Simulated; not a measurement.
**Run report: NbPd3, geometry relaxation (part 1 of 2)**

- system: NbPd3 (4 atoms in the cell)
- method: DFT LDA, scalar-relativistic, plane waves, PAW, no spin polarisation

The structure derives from an entry of the Crystallography Open Database. It belongs to a series of runs on one base structure; here: relaxed at 3 GPa. Figures and captions count atoms from 1; the log counts them from 0 in places.

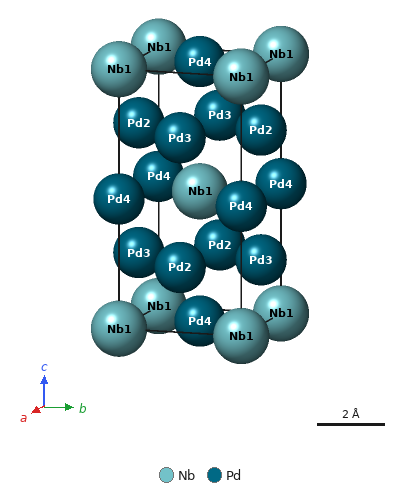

*The starting structure (spheres-only view of the cell 2 times as large as that of the calculation, set on its symmetry axes, seen slightly off an axis; atoms are numbered from 1 in the order of the input). An atom can appear more than once, as a periodic image.*

## Input file
```yaml
crystal:
  lattice:
    - [-1.9245115428, 1.9245115428, 3.9519607712]
    - [1.9245115428, -1.9245115428, 3.9519607712]
    - [1.9245115428, 1.9245115428, -3.9519607712]
  atoms:
    - { symbol: Nb, position: [0.0, 0.0, 0.0] }
    - { symbol: Pd, position: [0.75, 0.25, 0.5] }
    - { symbol: Pd, position: [0.25, 0.75, 0.5] }
    - { symbol: Pd, position: [0.5, 0.5, 0.0] }
basis:
  ecutwfc: 420
kpoints:
  mp_grid: { grid: [16, 16, 16] }
hamiltonian:
  xc: lda
scf:
  occupations: { method: fermi_dirac, width: 0.15 }
output:
  forces: true
  stress: true
  eigenvalues: true
relax:
  adjacent_minimum: "off"
  f_tol: 0.001
  max_steps: 60
  cell: { stress_tol: 0.02, p_target: 3.0 }
```

Run on 1 thread of Arm Neoverse V1, 24 GiB of memory available, shared host.

Launched with:
```bash
dft run input.yaml --threads 1 --pin off --max-ram 3072MiB --backend cpu --events-out ev --progress --plain --runs-dir out
```

## Output
```
band count auto-derived: 42 (N_el = 67.0; filled up to band 34; 41 by the electrons, moments and atoms)
Engine: dft, aarch64-unknown-linux-gnu
Pseudopotentials: kind: paw
Pseudopotential: Nb, paw, valence charge 13, recommended cutoff 420 eV (normal), Nb.paw
Pseudopotential: Pd, paw, valence charge 18, recommended cutoff 420 eV (normal), Pd.paw
Functional definition: SPW92
  exchange = slater_x
  correlation = pw_c
Crystal: 4 atoms, lattice volume = 58.548 Å³
Basis set: ecut = 420 eV, 1153 PW (Γ)
Bands: 42, of which v1, the nominal top of the filled ones, is band 34 counted from 1 (33 counted from 0)
Symmetry: 16 space group operations
Space group: I4/mmm (ITA 139), of the structure as read, at distance tolerance 3.9e-5 Å
k-points: 349 of 4096
Non-local potential: Nb, projectors of the file, l = 0: 3, l = 1: 2, l = 2: 2, l = 3: 1
Non-local potential: Pd, projectors of the file, l = 0: 2, l = 1: 2, l = 2: 2, l = 3: 1
PAW form: soft (Blöchl's): semilocal exchange-correlation on the pseudo side does not see the compensation charge
PAW frozen core: Nb, regenerated for the run's functional, and the local potential with it (the file was generated under x = pbe(κ = 0.804, μ = 0.2195149727645171), c = pbe(β = 0.06672455060314922))
PAW frozen core: Pd, regenerated for the run's functional, and the local potential with it (the file was generated under x = pbe(κ = 0.804, μ = 0.2195149727645171), c = pbe(β = 0.06672455060314922))
PAW one-centre angular grid: Nb, 590 points (default); XC on 64 Gauss nodes
PAW one-centre angular grid: Pd, 590 points (default); XC on 64 Gauss nodes
Initial density: superposition of atomic densities (neutral atoms: chi_scale 0, normalization atom), corrected by the library's trained network
Initial wavefunctions: pseudopotential atomic-orbital guess
Functional: x = slater, c = lda
SCF iter   1: F=—  HF=-24978.391893 eV  |F-HF|=—  |Δ(HF+E_count)|=         —  Δρ=1.37e-2  dr2=1.07e-1  ethr=1.77e-3  ⟨swp⟩=5.5  Hψ=55436  notcnv=0  defer=5
preconditioner: auto → Kerker (q_TF=auto, 2.790 Å⁻¹)  [metal: Δε(μ)=0.006 eV  Ē_g=7.722 eV  σ=0.150 eV  W_gap=0.01  n_scr=14 (ndim 8)  ℏωp=28.7 eV  f_vac=0.000  D(μ)=1.99/eV (n_scr^D=14)]
SCF iter   2: F=—  HF=-24978.376230 eV  |F-HF|=—  |Δ(HF+E_count)|=   1.57e-2  Δρ=5.72e-3  dr2=1.68e-2  ethr=1.60e-4  ⟨swp⟩=1.0  Hψ=17450  notcnv=0  defer=5
SCF iter   3: F=—  HF=-24978.373152 eV  |F-HF|=—  |Δ(HF+E_count)|=   3.08e-3  Δρ=1.08e-3  dr2=4.95e-4  ethr=2.50e-5  ⟨swp⟩=1.3  Hψ=15124  notcnv=0  defer=5
SCF iter   4: F=—  HF=-24978.373058 eV  |F-HF|=—  |Δ(HF+E_count)|=   9.45e-5  Δρ=1.76e-4  dr2=1.45e-5  ethr=7.39e-7  ⟨swp⟩=1.3  Hψ=15048  notcnv=0  defer=5
SCF iter   5: F=—  HF=-24978.373055 eV  |F-HF|=—  |Δ(HF+E_count)|=   3.16e-6  Δρ=3.25e-5  dr2=6.33e-7  ethr=2.16e-8  ⟨swp⟩=2.2  Hψ=19752  notcnv=0  defer=5
SCF iter   6: F=-24978.373054 eV  HF=-24978.373054 eV  |F-HF|=2.52e-8  |Δ(HF+E_count)|=   1.78e-7  Δρ=7.83e-6  dr2=3.89e-8  ethr=1.49e-10  ⟨swp⟩=5.3  Hψ=53610  notcnv=0
SCF 1 converged in 6 iterations: F = -24978.373054 eV  dr2 = 3.89e-8
  greatest PAW one-centre occupation: 0.998 electrons in one spin orbital (limit 2), on the Pd atom at site 3 (counted from 0), in its partial waves of l = 0
relax step   1: F+E_penalty+E_count = -24978.37305439 eV  Δ(F+E_penalty+E_count) = +0.000e0 eV  max|allowed force component| = 2.776e-17 eV/Å  Δτ_max = 0.0000 Å  P = -0.001 GPa  Ω = 58.548 Å³  (6 SCF iters, dr2 threshold 1.00e-7 eV, accepted)
Crystal: 4 atoms, lattice volume = 56.935 Å³
Basis set: ecut = 420 eV, 1081 PW (Γ)
Initial density: handed on by an earlier stage of this run
Initial wavefunctions: those handed on with the density
iter 1 solved again at ethr=1.11e-4 eV; its pass at ethr=3.10e-3 eV (dr2=7.47e-2 eV) is discarded
SCF iter   1: F=—  HF=-24978.346992 eV  |F-HF|=—  |Δ(HF+E_count)|=         —  Δρ=7.78e-3  dr2=7.02e-2  ethr=1.11e-4  ⟨swp⟩=1.0  Hψ=60591  notcnv=0
preconditioner: auto → Kerker (q_TF=auto, 2.803 Å⁻¹)  [metal: Δε(μ)=0.003 eV  Ē_g=7.960 eV  σ=0.150 eV  W_gap=0.01  n_scr=14 (ndim 8)  ℏωp=29.1 eV  f_vac=0.000  D(μ)=1.94/eV (n_scr^D=14)]
SCF iter   2: F=—  HF=-24978.340560 eV  |F-HF|=—  |Δ(HF+E_count)|=   6.43e-3  Δρ=4.08e-3  dr2=2.09e-2  ethr=1.05e-4  ⟨swp⟩=1.0  Hψ=14658  notcnv=0
SCF iter   3: F=—  HF=-24978.337647 eV  |F-HF|=—  |Δ(HF+E_count)|=   2.91e-3  Δρ=6.48e-4  dr2=5.61e-4  ethr=3.11e-5  ⟨swp⟩=1.0  Hψ=14671  notcnv=0
SCF iter   4: F=—  HF=-24978.337568 eV  |F-HF|=—  |Δ(HF+E_count)|=   7.90e-5  Δρ=1.42e-4  dr2=9.36e-6  ethr=8.37e-7  ⟨swp⟩=1.6  Hψ=15077  notcnv=0
SCF iter   5: F=—  HF=-24978.337570 eV  |F-HF|=—  |Δ(HF+E_count)|=   1.81e-6  Δρ=2.77e-5  dr2=5.20e-7  ethr=1.40e-8  ⟨swp⟩=2.0  Hψ=21068  notcnv=0
SCF iter   6: F=-24978.337570 eV  HF=-24978.337570 eV  |F-HF|=1.27e-8  |Δ(HF+E_count)|=   1.06e-7  Δρ=5.04e-6  dr2=1.99e-8  ethr=5.97e-10  ⟨swp⟩=5.0  Hψ=51012  notcnv=0
SCF 2 converged in 6 iterations: F = -24978.337570 eV  dr2 = 1.99e-8
relax step   2: F+E_penalty+E_count = -24978.33756999 eV  Δ(F+E_penalty+E_count) = +3.548e-2 eV  max|allowed force component| = 3.816e-17 eV/Å  Δτ_max = 0.0000 Å  P = +7.315 GPa  Ω = 56.935 Å³  energy of the carried Pulay correction = +3.440e-4 eV  (6 SCF iters, dr2 threshold 4.00e-7 eV, rejected (line search))
Crystal: 4 atoms, lattice volume = 57.876 Å³
Basis set: ecut = 420 eV, 1113 PW (Γ)
iter 1 solved again at ethr=3.50e-5 eV; its pass at ethr=3.10e-3 eV (dr2=2.35e-2 eV) is discarded
SCF iter   1: F=—  HF=-24978.370523 eV  |F-HF|=—  |Δ(HF+E_count)|=         —  Δρ=4.53e-3  dr2=2.45e-2  ethr=3.50e-5  ⟨swp⟩=1.0  Hψ=58763  notcnv=0
preconditioner: auto → Kerker (q_TF=auto, 2.796 Å⁻¹)  [metal: Δε(μ)=0.002 eV  Ē_g=7.890 eV  σ=0.150 eV  W_gap=0.00  n_scr=14 (ndim 8)  ℏωp=28.9 eV  f_vac=0.000  D(μ)=1.83/eV (n_scr^D=14)]
SCF iter   2: F=—  HF=-24978.368226 eV  |F-HF|=—  |Δ(HF+E_count)|=   2.30e-3  Δρ=2.38e-3  dr2=7.30e-3  ethr=3.50e-5  ⟨swp⟩=1.0  Hψ=14658  notcnv=0
SCF iter   3: F=—  HF=-24978.367196 eV  |F-HF|=—  |Δ(HF+E_count)|=   1.03e-3  Δρ=3.41e-4  dr2=1.51e-4  ethr=1.09e-5  ⟨swp⟩=1.0  Hψ=14674  notcnv=0
SCF iter   4: F=—  HF=-24978.367176 eV  |F-HF|=—  |Δ(HF+E_count)|=   1.95e-5  Δρ=8.08e-5  dr2=3.00e-6  ethr=2.26e-7  ⟨swp⟩=1.8  Hψ=15399  notcnv=0
SCF iter   5: F=—  HF=-24978.367174 eV  |F-HF|=—  |Δ(HF+E_count)|=   2.73e-6  Δρ=1.69e-5  dr2=2.45e-7  ethr=4.47e-9  ⟨swp⟩=2.4  Hψ=23882  notcnv=0
SCF iter   6: F=—  HF=-24978.367173 eV  |F-HF|=—  |Δ(HF+E_count)|=   4.75e-8  Δρ=3.19e-6  dr2=7.06e-9  ethr=3.66e-10  ⟨swp⟩=2.3  Hψ=20261  notcnv=0
SCF iter   7: F=—  HF=-24978.367173 eV  |F-HF|=—  |Δ(HF+E_count)|=   2.17e-9  Δρ=1.28e-6  dr2=1.35e-9  ethr=1.05e-11  ⟨swp⟩=2.0  Hψ=22293  notcnv=0
SCF iter   8: F=—  HF=-24978.367173 eV  |F-HF|=—  |Δ(HF+E_count)|=  2.40e-10  Δρ=3.08e-7  dr2=5.59e-11  ethr=2.01e-12  ⟨swp⟩=2.5  Hψ=21754  notcnv=0
SCF iter   9: F=-24978.367173 eV  HF=-24978.367173 eV  |F-HF|=3.64e-12  |Δ(HF+E_count)|=  1.82e-11  Δρ=6.65e-8  dr2=3.54e-12  ethr=1.00e-12  ⟨swp⟩=5.0  Hψ=58191  notcnv=0
SCF 3 converged in 9 iterations: F = -24978.367173 eV  dr2 = 3.54e-12
relax step   3: F+E_penalty+E_count = -24978.36717349 eV  Δ(F+E_penalty+E_count) = +5.881e-3 eV  max|allowed force component| = 2.429e-17 eV/Å  Δτ_max = 0.0000 Å  P = +2.904 GPa  Ω = 57.876 Å³  energy of the carried Pulay correction = +1.421e-4 eV  (9 SCF iters, accepted)
Crystal: 4 atoms, lattice volume = 57.854 Å³
iter 1 solved again at ethr=1.66e-8 eV; its pass at ethr=3.10e-3 eV (dr2=1.11e-5 eV) is discarded
SCF iter   1: F=—  HF=-24978.366787 eV  |F-HF|=—  |Δ(HF+E_count)|=         —  Δρ=1.00e-4  dr2=1.18e-5  ethr=1.66e-8  ⟨swp⟩=2.0  Hψ=57968  notcnv=0
preconditioner: auto → Kerker (q_TF=auto, 2.796 Å⁻¹)  [metal: Δε(μ)=0.004 eV  Ē_g=7.865 eV  σ=0.150 eV  W_gap=0.01  n_scr=14 (ndim 8)  ℏωp=28.9 eV  f_vac=0.000  D(μ)=1.88/eV (n_scr^D=14)]
SCF iter   2: F=—  HF=-24978.366786 eV  |F-HF|=—  |Δ(HF+E_count)|=   1.10e-6  Δρ=5.20e-5  dr2=3.46e-6  ethr=1.66e-8  ⟨swp⟩=1.0  Hψ=14658  notcnv=0
SCF iter   3: F=—  HF=-24978.366786 eV  |F-HF|=—  |Δ(HF+E_count)|=   4.96e-7  Δρ=8.98e-6  dr2=1.07e-7  ethr=5.16e-9  ⟨swp⟩=1.0  Hψ=14669  notcnv=0
iter 4 did not close the SCF: its close was put off for the readings that it lacked (scf_convergence_deferred on its scf_iter line)
SCF iter   4: F=-24978.366785 eV  HF=-24978.366785 eV  |F-HF|=1.20e-9  |Δ(HF+E_count)|=   1.72e-8  Δρ=2.10e-6  dr2=2.24e-9  ethr=1.60e-10  ⟨swp⟩=1.3  Hψ=14783  notcnv=0
iter 5 did not close the SCF: its close was put off for the readings that it lacked (scf_convergence_deferred on its scf_iter line)
SCF iter   5: F=-24978.366785 eV  HF=-24978.366785 eV  |F-HF|=7.28e-11  |Δ(HF+E_count)|=  5.24e-10  Δρ=5.06e-7  dr2=1.40e-10  ethr=3.34e-12  ⟨swp⟩=2.0  Hψ=20918  notcnv=0
SCF iter   6: F=-24978.366785 eV  HF=-24978.366785 eV  |F-HF|=1.09e-11  |Δ(HF+E_count)|=  2.91e-11  Δρ=9.33e-8  dr2=5.78e-12  ethr=1.00e-12  ⟨swp⟩=1.1  Hψ=30738  notcnv=0
SCF 4 converged in 6 iterations: F = -24978.366785 eV  dr2 = 5.78e-12
relax step   4: F+E_penalty+E_count = -24978.36678549 eV  Δ(F+E_penalty+E_count) = +3.880e-4 eV  max|allowed force component| = 2.429e-17 eV/Å  Δτ_max = 0.0000 Å  P = +3.000 GPa  Ω = 57.854 Å³  energy of the carried Pulay correction = +1.466e-4 eV  (6 SCF iters, dr2 threshold 2.62e-8 eV, accepted)
Initial wavefunctions: pseudopotential atomic-orbital guess (no wavefunctions were taken with the density)
iter 1 solved again at ethr=8.00e-9 eV; its pass at ethr=3.10e-3 eV (dr2=5.36e-6 eV) is discarded
SCF iter   1: F=—  HF=-24978.366647 eV  |F-HF|=—  |Δ(HF+E_count)|=         —  Δρ=7.52e-6  dr2=3.53e-9  ethr=8.00e-9  ⟨swp⟩=3.6  Hψ=96271  notcnv=0
preconditioner: auto → Kerker (q_TF=auto, 2.796 Å⁻¹)  [metal: Δε(μ)=0.003 eV  Ē_g=7.865 eV  σ=0.150 eV  W_gap=0.00  n_scr=14 (ndim 8)  ℏωp=28.9 eV  f_vac=0.000  D(μ)=1.88/eV (n_scr^D=14)]
SCF iter   2: F=—  HF=-24978.366647 eV  |F-HF|=—  |Δ(HF+E_count)|=   1.16e-7  Δρ=3.94e-6  dr2=1.01e-9  ethr=5.26e-12  ⟨swp⟩=2.1  Hψ=26387  notcnv=0
SCF iter   3: F=—  HF=-24978.366647 eV  |F-HF|=—  |Δ(HF+E_count)|=   1.06e-9  Δρ=3.53e-7  dr2=1.33e-11  ethr=1.51e-12  ⟨swp⟩=2.4  Hψ=26381  notcnv=0
iter 4 did not close the SCF: its close was put off for the readings that it lacked (scf_convergence_deferred on its scf_iter line)
SCF iter   4: F=-24978.366647 eV  HF=-24978.366647 eV  |F-HF|=0.00e0  |Δ(HF+E_count)|=  2.18e-11  Δρ=3.94e-8  dr2=4.26e-13  ethr=1.00e-12  ⟨swp⟩=1.0  Hψ=14658  notcnv=0
iter 5 did not close the SCF: its close was put off for the readings that it lacked (scf_convergence_deferred on its scf_iter line)
SCF iter   5: F=-24978.366647 eV  HF=-24978.366647 eV  |F-HF|=3.64e-12  |Δ(HF+E_count)|=  3.64e-12  Δρ=8.55e-9  dr2=5.12e-14  ethr=1.00e-12  ⟨swp⟩=1.0  Hψ=14658  notcnv=0
iter 6 did not close the SCF: its close was put off for the readings that it lacked (scf_convergence_deferred on its scf_iter line)
SCF iter   6: F=-24978.366647 eV  HF=-24978.366647 eV  |F-HF|=0.00e0  |Δ(HF+E_count)|=  3.64e-12  Δρ=2.32e-9  dr2=3.80e-15  ethr=1.00e-12  ⟨swp⟩=1.0  Hψ=14658  notcnv=0
iter 7 did not close the SCF: its close was put off for the readings that it lacked (scf_convergence_deferred on its scf_iter line)
SCF iter   7: F=-24978.366647 eV  HF=-24978.366647 eV  |F-HF|=7.28e-12  |Δ(HF+E_count)|=    0.00e0  Δρ=5.82e-10  dr2=2.41e-16  ethr=1.00e-12  ⟨swp⟩=1.0  Hψ=14658  notcnv=0
SCF iter   8: F=-24978.366647 eV  HF=-24978.366647 eV  |F-HF|=0.00e0  |Δ(HF+E_count)|=    0.00e0  Δρ=9.08e-11  dr2=5.25e-18  ethr=1.00e-12  ⟨swp⟩=1.0  Hψ=30725  notcnv=0
SCF 5 converged in 8 iterations: F = -24978.366647 eV  dr2 = 5.25e-18
relax step   5: F+E_penalty+E_count = -24978.36664739 eV  Δ(F+E_penalty+E_count) = +1.381e-4 eV  max|allowed force component| = 1.388e-17 eV/Å  Δτ_max = 0.0000 Å  P = +2.999 GPa  Ω = 57.854 Å³  stress off target by 3.13e-3 GPa  SCF on the basis re-selected at this cell (its energy is not comparable with the rows above)  (8 SCF iters)
```

The LDA cell relaxation behind this (4 atoms in its input) needed 3.9 min of wall time on one thread of Arm Neoverse V1. The machine was shared, and the program was a development build.
